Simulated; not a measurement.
# Optical response of selenium

Selenium (Se) in the trigonal space group P3₁21, with a = 4.366 Å and c = 4.954 Å. The run used PBEsol, for independent particles, on a mesh of 9 × 9 × 7 k-points with the bands interpolated in between, with Gaussian lines of 0.17 eV full width.

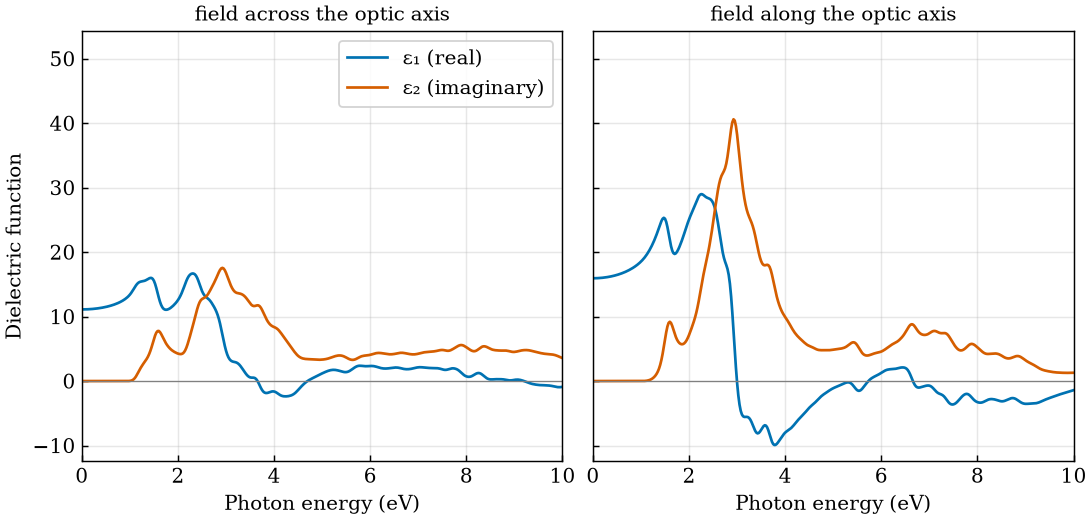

With the ions held still, the dielectric constant at zero frequency is 11.11 with the field across the optic axis; its root, 3.33, is the refractive index between the lattice vibrations and the gap. ε₂ is largest at 2.9 eV, where it reaches 17.6, with further clear peaks at 1.6 and 7.9 eV. ε₁ first turns negative at 3.7 eV. With the field along the optic axis, ε₁ starts from 15.94 (an index of 3.99). ε₂ is largest at 2.9 eV, where it reaches 40.6, with further clear peaks at 1.6 and 6.6 eV. ε₁ first turns negative at 3.0 eV. The smallest vertical gap is 1.16 eV; what little ε₂ shows below it comes from the line width.

Local fields are left out. PBEsol as a rule gives too small a gap, so direct absorption probably starts at a higher energy in the real crystal.

Values given without a source come from calculations.

The run (SCF, optical response and bands, PBEsol, Se, 3 atoms, k-mesh 6×6×5, cutoff 420 eV, dense mesh 9×9×7) took 40 s on 4 threads of Intel Xeon 6975P-C (Granite Rapids), shared host.
